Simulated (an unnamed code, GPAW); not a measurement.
# WO2 (model structure) sheet: optical absorption, part 2 of 2

Wanted: the polarisability per area and the absorbance of a WO2 (model structure) sheet. The cell was made here by substitution or stacking, whether or not such a phase is known. The cell is first relaxed with the unnamed code.

GPAW 26.7.0; DFT, PBE, plane-wave PAW (GPAW data sets), scalar-relativistic, RPA, optical limit.

So far: The structure; Relaxation.

**3. Ground state**

The self-consistent density comes first; it also tells whether there is a gap, which decides the occupations and the need for a Drude term.

This step: DFT, PBE, plane-wave PAW (GPAW data sets), scalar-relativistic, ground state (GPAW 26.7.0).

The cell differs from the one that the last finished run ended in (c 28.861 → 19.119 Å).

Input file gs.py:

```python
from ase import Atoms
from ase.dft.bandgap import bandgap
from gpaw import GPAW, PW, FermiDirac

atoms = Atoms(['W', 'O', 'O'],
              cell=[[2.834120509413, 0.000000003109, 0.000000000000],
                    [-1.417060257399, 2.454420356984, 0.000000000000],
                    [0.000000000000, 0.000000000000, 19.118923620000]],
              scaled_positions=[[0.666666666667, 0.333333333333, 0.500000000000],
                                [1.000000000000, 0.000000000000, 0.564636406800],
                                [1.000000000000, 0.000000000000, 0.435363593200]],
              pbc=[True, True, False])
atoms.calc = GPAW(mode=PW(450), xc='PBE', kpts={'size': (9, 9, 1), 'gamma': True},
                  occupations=FermiDirac(0.05), maxiter=150, txt='gs.txt')
print('energy (eV)', atoms.get_potential_energy())
print('Fermi level (eV)', atoms.calc.get_fermi_level())
print('valence electrons', atoms.calc.get_number_of_electrons())
print('gap (eV)', bandgap(atoms.calc, output=None)[0])
print('direct gap (eV)', bandgap(atoms.calc, direct=True, output=None)[0])
atoms.calc.write('gs.gpw')
```

The run is started by

```
> OMP_NUM_THREADS=1 python gs.py
```

Numbers of over 12 decimals in the logs are rounded to 6 here.

Log:

```text
__  _  _
 | _ |_)|_||  |
 |__||  | ||/\| - 26.7.0

Versions:
  Python: 3.12.14
  ASE:    3.29.0
  Numpy:  2.5.5
  Scipy:  1.18.1
  Libxc:  7.0.0

Input parameters:
  mode=PW(ecut=450.000000),
  kpts=MonkhorstPack(size=(9, 9, 1), gamma=True),
  maxiter=150,
  occupations=Occupations(name='fermi-dirac', width=0.05, fixmagmom=False),
  xc=XC(name='PBE')

Diagonalizing LCAO Hamiltonian
Converting LCAO to pw mode

          O
        W

          O

Atoms  # Å, Bohr magnetons
|   | symbol |        x |        y |         z |    initial magnetic moments |
| 0 |      W | 1.417060 | 0.818140 |  9.559462 | ( 0.0000,  0.0000,  0.0000) |
| 1 |      O | 2.834121 | 0.000000 | 10.795240 | ( 0.0000,  0.0000,  0.0000) |
| 2 |      O | 2.834121 | 0.000000 |  8.323683 | ( 0.0000,  0.0000,  0.0000) |

Unit cell  # Å
| periodic |         x |        y |         z |   lengths |     angles |
|      yes |  2.834121 | 0.000000 |  0.000000 |  2.834121 |  90.000000 |
|      yes | -1.417060 | 2.454420 |  0.000000 |  2.834121 |  90.000000 |
|       no |  0.000000 | 0.000000 | 19.118924 | 19.118924 | 120.000000 |

Number of symmetries: 12
Symmetry operations  # r_c * U_cc + t_c -> r_c
|    | kind |            matrix            |
|  0 |  σ   |  1, 1, 0,  0,-1, 0,  0, 0, 1 |
|  1 |  C2  |  1, 1, 0,  0,-1, 0,  0, 0,-1 |
|  2 |  E   |  1, 0, 0,  0, 1, 0,  0, 0, 1 |
|  3 |  σ   |  1, 0, 0,  0, 1, 0,  0, 0,-1 |
|  4 |  C3  |  0, 1, 0, -1,-1, 0,  0, 0, 1 |
|  5 |  S3  |  0, 1, 0, -1,-1, 0,  0, 0,-1 |
|  6 |  σ   |  0,-1, 0, -1, 0, 0,  0, 0, 1 |
|  7 |  C2  |  0,-1, 0, -1, 0, 0,  0, 0,-1 |
|  8 |  σ   | -1, 0, 0,  1, 1, 0,  0, 0, 1 |
|  9 |  C2  | -1, 0, 0,  1, 1, 0,  0, 0,-1 |
| 10 |  C3  | -1,-1, 0,  1, 0, 0,  0, 0, 1 |
| 11 |  S3  | -1,-1, 0,  1, 0, 0,  0, 0,-1 |

BZ-sampling:
  Number of BZ points: 81
  Number of IBZ points: 12

  Monkhorst-Pack size: [9, 9, 1]
  Monkhorst-Pack shift: [0, 0, 0]

K-points  # in reciprocal-cell coordinates
|     |                                coordinates |     weight |
|   0 | (  0.00000000,   0.00000000,   0.00000000) | 0.01234568 |
|   1 | (  0.11111111,   0.00000000,   0.00000000) | 0.07407407 |
|   2 | (  0.22222222,  -0.11111111,   0.00000000) | 0.07407407 |
|   3 | (  0.22222222,   0.00000000,   0.00000000) | 0.07407407 |
|   4 | (  0.33333333,  -0.11111111,   0.00000000) | 0.14814815 |
|   5 | (  0.33333333,   0.00000000,   0.00000000) | 0.07407407 |
|   6 | (  0.33333333,   0.33333333,   0.00000000) | 0.02469136 |
|   7 | (  0.44444444,  -0.22222222,   0.00000000) | 0.07407407 |
|   8 | (  0.44444444,  -0.11111111,   0.00000000) | 0.14814815 |
|   9 | (  0.44444444,   0.00000000,   0.00000000) | 0.07407407 |
| ... |                                            |            |
|  11 | (  0.44444444,   0.44444444,   0.00000000) | 0.07407407 |

Plane wave coefficients: 2916
Cutoff: 450.000000 eV

Spin-components: 1 (collinear spins)
Bands:           20
Projectors:      16
Spin-degeneracy: 2
Datatype:        complex128

Parallelization:
  kpt:    1
  domain: 1
  band:   1

Density:
  Valence electrons: 26.0
  Components: 1
  Grid points: [14 14 96]
  Charge: 0.0  # |e|

Potential:
  Grid points: [14 14 96]

species:
  W:
    name:    Tungsten
    id:
    Z:       74.0
    valence: 14
    core:    60
    charge:  0.0  # [|e|]
    compensation charges:
      type: gauss
      rc: 0.40  # [Å]
      lmax: 2
    cutoffs:
      filter: 2.36  # [Å]
      core: 3.02  # [Å]
    projectors
    | kind |    occ | energy [eV] | rcut [Å] |
    |   5s |  2.000 |     -78.830 |    1.344 |
    |   6s |  2.000 |      -5.697 |    1.344 |
    |   5p |  6.000 |     -43.233 |    1.355 |
    |   6p |  0.000 |      -1.367 |    1.355 |
    |   5d |  4.000 |      -4.494 |    1.228 |
    |    d |        |      22.717 |    1.228 |

    Using partial waves for W as LCAO basis

  O:
    name:    Oxygen
    id:
    Z:       8.0
    valence: 6
    core:    2
    charge:  0.0  # [|e|]
    compensation charges:
      type: gauss
      rc: 0.21  # [Å]
      lmax: 2
    cutoffs:
      filter: 1.17  # [Å]
      core: 0.83  # [Å]
    projectors
    | kind |    occ | energy [eV] | rcut [Å] |
    |   2s |  2.000 |     -23.961 |    0.688 |
    |   2p |  4.000 |      -9.029 |    0.598 |
    |    s |        |       3.251 |    0.688 |
    |    p |        |      18.182 |    0.598 |
    |    d |        |       0.000 |    0.619 |

    Using partial waves for O as LCAO basis

Reference energy: -442853.376257  # eV

eigensolver:
  PPCG
  Converge bands: occupied
  niter=2

density mixing:
  MSR1-Mixer
  Pratt-step length: 0.05
  Maximum mixing coefficient: 0.75
  Old densities: 10
  SVD Regularization: 0.005
  Good broyden scale: 1.0
  Trust region scale: 1.0
  Backstep threshold: 4.0
  History deletion threshold: 6.0
  Fourier metric: weight=20.0, sigma=0.015

occupation numbers:
  Fermi-Dirac:
    width: 0.0500  # eV

poisson solver:
  ecut: 3600.000000  # eV

xc functional:
  name: PBE with 2 nearest neighbor stencil

convergence criteria:
- Maximum [total energy] change in last 3 cyles: 0.0005 eV / valence electron
- Maximum integral of absolute [dens]ity change: 0.0001 electrons / valence electron
- Maximum integral of absolute [eigenst]ate change: 4e-08 eV^2 / valence electron
maximum number of iterations: 150

SCF iterations
|iter     |      energy | eigst |  dens |
|iter:   1||  -28.278353 | +0.05 |       |
|iter:   2||  -27.495430 | -1.53 | -0.93 |
|iter:   3||  -26.031162 | -0.84 | -0.99 |
|iter:   4||  -26.007194 | -2.23 | -1.54 |
|iter:   5||  -26.008318 | -2.76 | -1.73 |
|iter:   6||  -26.008030c| -3.52 | -2.41 |
|iter:   7||  -26.008086c| -4.39 | -3.07 |
|iter:   8||  -26.008092c| -4.96 | -3.63 |
|iter:   9||  -26.008093c| -5.49 | -4.42c|
|iter:  10||  -26.008093c| -5.97 | -4.97c|
|iter:  11||  -26.008093c| -6.44 | -5.66c|
|iter:  12||  -26.008093c| -6.92 | -6.24c|
|iter:  13||  -26.008093c| -7.39 | -6.64c|
|iter:  14||  -26.008093c| -7.77c| -7.02c|

Converged in 14 steps
Energy contributions relative to reference atoms: (reference = -442853.376257)

Energy contributions:
  Kinetic:          11.564546
  Coulomb:         -14.756767
  Zero:              0.015577
  External:          0.000000
  Xc:              -22.831449
  Entropy:          -0.000000
  Spinorbit:         0.000000
  ----------------------------
  Free energy:     -26.008093
  Extrapolated:    -26.008093

dipole moment: (27.777281, -16.037217, 0.000023)  # |e|*Ang

Fermi level: -1.761
Eigenvalues  # (at kpt = [0.000, 0.000, 0.000])
| band index |      eig [eV] | occ [0-2] |
|          0 |       -77.784 |     2.000 |
|        ... |               |           |
|          5 |       -21.620 |     2.000 |
|          6 |       -10.658 |     2.000 |
|          7 |        -8.360 |     2.000 |
|          8 |        -8.360 |     2.000 |
|          9 |        -6.901 |     2.000 |
|         10 |        -6.900 |     2.000 |
|         11 |        -5.983 |     2.000 |
|         12 |        -2.421 |     2.000 |
|         13 |        -0.525 |     0.000 |
|         14 |        -0.525 |     0.000 |
|         15 |         0.389 |     0.000 |
|         16 |         0.491 |     0.000 |
|         17 |         0.491 |     0.000 |
|         18 |         3.469 |     0.000 |
|         19 |         3.469 |     0.000 |

Gap: 1.354 eV
Transition (v -> c):
  (s=0, k=0, n=12, [0.00, 0.00, 0.00]) -> (s=0, k=6, n=13, [0.33, 0.33, 0.00])
Direct/indirect transitions are different
Direct gap: 1.896 eV
Transition at: (s=0, k=0, n=12, [0.00, 0.00, 0.00])
vacuum-level: 3.892  # V

--- standard output ---
energy (eV) -26.008093
Fermi level (eV) -1.761122
valence electrons 26.0
gap (eV) 1.354244
direct gap (eV) 1.895580
```

Numbers from this step:

| Item | Value |
| --- | --- |
| energy | -26.01 eV |
| Fermi energy | -1.761 eV |
| gap on the k-mesh | 1.354 eV |
| direct gap on the mesh | 1.896 eV |
| electrons | 26 |

There is a gap, 1.35 eV on this mesh (points off the mesh can give less), so no carriers' term is needed.

**4. Bands for the response**

The response needs many more empty bands than the density does.

This step: DFT, PBE, plane-wave PAW (GPAW data sets), scalar-relativistic, bands at fixed density (GPAW 26.7.0).

Input file nscf.py:

```python
from ase.dft.bandgap import bandgap
from gpaw import GPAW, FermiDirac

calc = GPAW('gs.gpw').fixed_density(kpts={'size': (30, 30, 1), 'gamma': True}, nbands=48, convergence={'bands': 42},
                                    occupations=FermiDirac(0.001), txt='nscf.txt')
print('gap (eV)', bandgap(calc, output=None)[0])
print('direct gap (eV)', bandgap(calc, direct=True, output=None)[0])
print('top band over the Fermi level (eV)', min(calc.get_eigenvalues(kpt=k)[41] for k in range(len(calc.get_ibz_k_points()))) - calc.get_fermi_level())
calc.write('full.gpw', mode='all')
```

The run is started by

```
> OMP_NUM_THREADS=1 python nscf.py
```

Log:

```text
Diagonalizing LCAO Hamiltonian
Converting LCAO to pw mode
convergence criteria:
- Maximum integral of absolute [eigenst]ate change: 4e-08 eV^2 / valence electron
maximum number of iterations: 150

SCF iterations
|iter     |      energy | eigst |  dens |
|iter:   1||             | +3.30 |       |
|iter:   2||             | +1.87 |       |
|iter:   3||             | +0.82 |       |
|iter:   4||             | -0.30 |       |
|iter:   5||             | -1.29 |       |
|iter:   6||             | -2.11 |       |
|iter:   7||             | -2.87 |       |
|iter:   8||             | -3.55 |       |
|iter:   9||             | -4.21 |       |
|iter:  10||             | -4.82 |       |
|iter:  11||             | -5.37 |       |
|iter:  12||             | -5.93 |       |
|iter:  13||             | -6.44 |       |
|iter:  14||             | -6.93 |       |
|iter:  15||             | -7.41c|       |
SCF steps: 15
  __  _  _
 | _ |_)|_||  |
 |__||  | ||/\| - 26.7.0

Versions:
  Python: 3.12.14
  ASE:    3.29.0
  Numpy:  2.5.5
  Scipy:  1.18.1
  Libxc:  7.0.0

Input parameters:
  mode=PW(ecut=450.000000),
  convergence={'bands': 42},
  gpts=array([14, 14, 96]),
  kpts=MonkhorstPack(size=(30, 30, 1), gamma=True),
  maxiter=150,
  nbands=48,
  occupations=Occupations(name='fermi-dirac', width=0.001, fixmagmom=False),
  parallel={},
  xc=XC(name='PBE')

--- standard output ---
gap (eV) 1.354244
direct gap (eV) 1.895580
top band over the Fermi level (eV) 18.839807
```

**5. Dielectric function, RPA**

Transitions between filled and empty bands, summed over the zone, give the optical response, so mesh, band count and broadening shape it.

The induced potential is part of this response.

This step: DFT, PBE, plane-wave PAW (GPAW data sets), scalar-relativistic, RPA, optical limit (GPAW 26.7.0).

Input file df.py:

```python
from gpaw.response.df import DielectricFunction

df = DielectricFunction('full.gpw', frequencies={'type': 'nonlinear', 'domega0': 0.03, 'omega2': 8},
                        ecut=50,
                        eta=0.2,
                        nbands=42,
                        truncation='2D',
                        txt='df.txt')
for direction in ['x', 'z']:
    df.get_polarizability(xc='RPA', direction=direction, filename=f'df_{direction}.csv')
```

The run is started by

```
> OMP_NUM_THREADS=1 python df.py
```

Log:

```text
Using integrator: PointIntegrator
NonLinearFrequencyDescriptor(from 0.000 to 105.287 eV, 545 points)
Nonperiodic BCs:  [False False  True]
Using integrator: PointIntegrator
NonLinearFrequencyDescriptor(from 0.000 to 105.287 eV, 545 points)
Nonperiodic BCs:  [False False  True]

Calculating chi0 body with:
    Ground state adapter containing:
    Number of spins: 1
    Number of kpoints: 900
    Number of irreducible kpoints: 91
    Number of completely occupied states: 13
    Number of partially occupied states: 13

    Linear response parametrization:
    q_c: [0.0, 0.0, 0.0]
    Number of frequency points: 545
    Planewave cutoff: 50.0
    Number of bands: 42
    Number of planewaves: 113
    Broadening (eta): 0.2

Integrating chi0 body.

Symmetries of q_c:
    Direct symmetries (Uq -> q): 12
    Indirect symmetries (TUq -> q): 12
In total 24 allowed symmetries.

91 groups of equivalent kpoints. 89.888889% reduction.

Integral kind: spectral function

Calculating chi0 optical extensions with:
    Ground state adapter containing:
    Number of spins: 1
    Number of kpoints: 900
    Number of irreducible kpoints: 91
    Number of completely occupied states: 13
    Number of partially occupied states: 13

    Linear response parametrization:
    Number of frequency points: 545
    Planewave cutoff: 50.0
    Number of bands: 42
    Number of planewaves: 113
    Broadening (eta): 0.2
Integrating chi0 head and wings.

Symmetries of q_c:
    Direct symmetries (Uq -> q): 12
    Indirect symmetries (TUq -> q): 12
In total 24 allowed symmetries.

91 groups of equivalent kpoints. 89.888889% reduction.

Integral kind: spectral function wings
```

This step gave:

```
static polarisability along x : 3.454 Å
strongest absorbance peak     : 8.873 eV
peak absorbance               : 17.31 %
```

Some rows of df_x.csv (energy; Re and Im without local fields; Re and Im with them):

```text
0.000000, 3.583817, -0.000000, 3.453956, -0.000000
0.460735, 3.637137, 0.048810, 3.502088, 0.043937
0.943989, 3.830357, 0.123818, 3.675385, 0.110217
1.451455, 4.306631, 0.328969, 4.095846, 0.284799
1.984998, 4.804259, 1.742966, 4.589751, 1.461735
2.546682, 3.979869, 2.100078, 3.933911, 1.837636
3.138794, 3.790891, 3.141517, 3.930301, 2.800581
3.763875, 2.919584, 3.590001, 3.251518, 3.411100
4.424758, 1.951780, 4.697611, 2.523501, 4.785329
5.124608, -0.206379, 2.863805, -0.375198, 3.457275
5.866977, 0.563272, 2.169666, 0.251514, 2.327237
6.655862, 1.099610, 1.405092, 0.794388, 1.428476
7.495775, 1.473610, 3.260507, 1.250202, 2.960574
8.391833, 0.246577, 3.410033, 0.252378, 3.119246
9.349861, -1.829880, 2.672669, -1.727076, 2.540649
10.376517, -1.648651, 1.221683, -1.545651, 1.283659
11.479449, -1.058602, 0.757769, -1.049185, 0.770809
12.667487, -0.785024, 0.518375, -0.787489, 0.520142
13.950874, -0.501307, 0.412721, -0.510146, 0.408763
15.341572, -0.322761, 0.342963, -0.340359, 0.332300
16.853625, -0.168399, 0.498387, -0.183204, 0.456248
18.503643, -0.250519, 0.550091, -0.227738, 0.507210
```

The absorbance of the free sheet, E ∥ x has structure finer than the step of the table below, so its rows give means over 2 eV, whole bins alone (the curve runs from 0 to 18.7 eV). Peaks (eV: height): 4.7: 13.9, 8.9: 17.3.

Values under the direct gap are tails of Lorentzian lines. The absorbance of the free sheet, E ∥ x by photon energy; means over each step:

```tsv
photon energy (eV)	absorbance of the free sheet, E ∥ x (%)
2	1.75
4	9.09
6	7.40
8	13.5
10	9.86
12	4.63
14	3.47
16	3.68
```

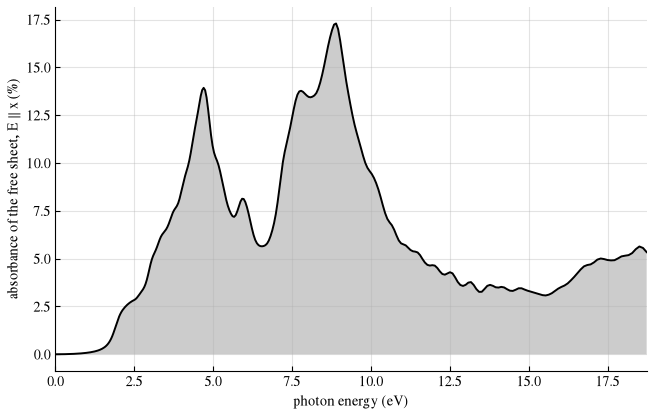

Absorbance of the free sheet, E ∥ x against photon energy.

The Im polarisability per area has structure finer than the step of the table below, so its rows give means over 1 eV, whole bins alone (the curve runs from 0 to 18.7 eV). Peaks (eV: height): E ∥ x 4.7: 5.44, 8.8: 3.74; E ∥ z 14.5: 0.212.

Values under the direct gap are tails of Lorentzian lines. Im polarisability per area against photon energy; means over each step:

```tsv
photon energy (eV)	E ∥ x (Å)	E ∥ z (Å)
1	0.140	2.6e-4
2	1.28	5.7e-4
3	2.48	0.00103
4	3.83	0.00215
5	4.00	0.0126
6	2.02	0.0223
7	1.99	0.0211
8	3.12	0.0220
9	3.20	0.0264
10	1.66	0.0410
11	0.912	0.0462
12	0.631	0.0614
13	0.467	0.104
14	0.404	0.175
15	0.356	0.174
16	0.357	0.121
17	0.458	0.113
18	0.474	0.114
```

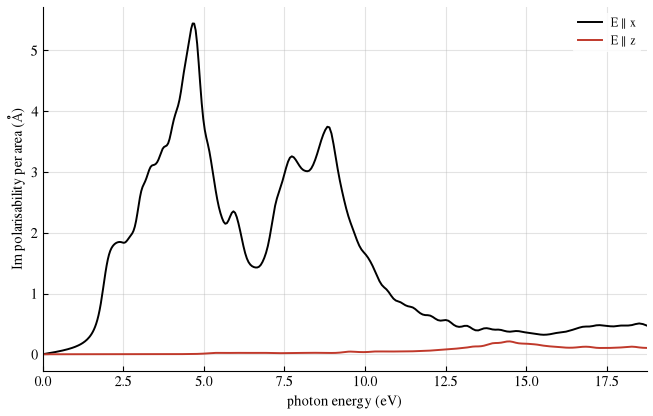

Im polarisability per area, plotted against photon energy.

The Re polarisability per area by photon energy:

```tsv
photon energy (eV)	E ∥ x (Å)	E ∥ z (Å)
0	3.45	0.240
1	3.71	0.241
2	4.56	0.243
3	4.17	0.247
4	3.21	0.253
5	-0.394	0.269
6	0.0474	0.259
7	1.48	0.257
8	0.312	0.269
9	-1.29	0.283
10	-1.56	0.289
11	-1.21	0.297
12	-0.903	0.324
13	-0.662	0.343
14	-0.501	0.327
15	-0.388	0.236
16	-0.220	0.224
17	-0.184	0.239
18	-0.203	0.273
```

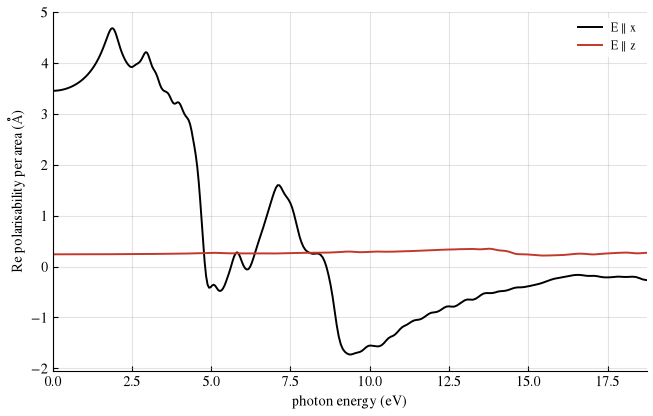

Re polarisability per area against photon energy.

**6. Results**

```
static polarisability along x : 3.45 Å
strongest absorbance peak     : 8.87 eV
peak absorbance               : 17.3 %
```

At this level (PBE, RPA) the WO2 sheet has a static in-plane polarisability of 3.45 Å and absorbs 2.5 % of green light at normal incidence. In the base run the highest peak of the absorbance is 17.3 % of normally incident light, at 8.87 eV (E ∥ x, up to 19 eV). On the mesh the gap is 1.35 eV and the least direct gap 1.90 eV, so on this mesh the band edges lie at different points. Excitons and phonon-assisted transitions are missing; PBE gaps are as a rule too small, which pulls the onset down and the polarisability up. Spin-orbit coupling is left out although heavy atoms are present. The sum runs over mesh points, so small or evenly spaced maxima can still be ripples of the mesh. The curves end at 19 eV, about where the summed bands run out. GPAW gives the polarisability directly, with the Coulomb interaction cut off across the sheet. In this version of GPAW the matrix elements of the optical limit are incomplete, which can lower ε − 1 by up to a tenth where first-row anions or d states rule, and shift it by more in d metals. Besides steps told in other documents, this task had 1 step that the program refused or didn't finish; those not told in a step above aren't shown.

[Machine, clock and banner lines and Python warnings are left out of the logs.]

[Logs are printed without paths, hosts, clocks, repeated set-up lines and the standing remarks that a program may print on its own settings, such as how far it seeks lower states.]

[Hosts, paths, dates, database ids (printed as entryN), source tags and the programs' standing remarks are cut or masked in the printed files.]
